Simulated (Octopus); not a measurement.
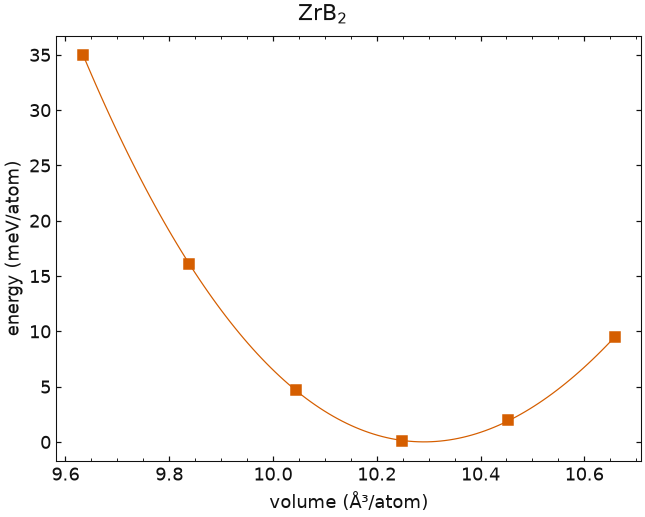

Caption: Energy against volume for ZrB₂, space group P6/mmm (No. 191).

A third-order Birch–Murnaghan fit gives V0 = 10.29 Å³/atom, B0 = 243 GPa and B′ = 3.3. The energy is 34.96 meV/atom at volume 9.63 Å³/atom and 9.46 meV/atom at 10.66 Å³/atom; the lowest computed point is at volume 10.25 Å³/atom (0.06 meV/atom), and no other minimum shows.

Computed with Octopus 16.4: DFT on a real-space grid with pseudopotentials, no spin polarisation; energies at scaled volumes of the given cell, shape and fractions fixed, counted from the fit's minimum, third-order Birch-Murnaghan fit. Level: PBE.

- k mesh: 10×10×8
- occupations: Fermi–Dirac
- smearing width: 0.05 eV
- potentials: pseudodojo_pbe
- program settings: grid points 25,25,28

Structure:
```
CELL_PARAMETERS angstrom
3.17000 0.00000 0.00000
-1.58500 2.74530 0.00000
0.00000 0.00000 3.53300
ATOMIC_POSITIONS crystal
Zr 0.00000 0.00000 0.00000
B 0.66667 0.33333 0.50000
B 0.33333 0.66667 0.50000
```

Keep in mind: shape and atomic fractions are frozen while scaling, which makes layered, chain and framework solids too stiff.

Run times: 7 timed runs behind this (PBE equation of state; inputs of 3 atoms) took 6.6 to 49 min of wall time each (median 7.6 min), on one thread of AMD EPYC 7R43 (Zen 3). The hosts were shared, so the times are rough.
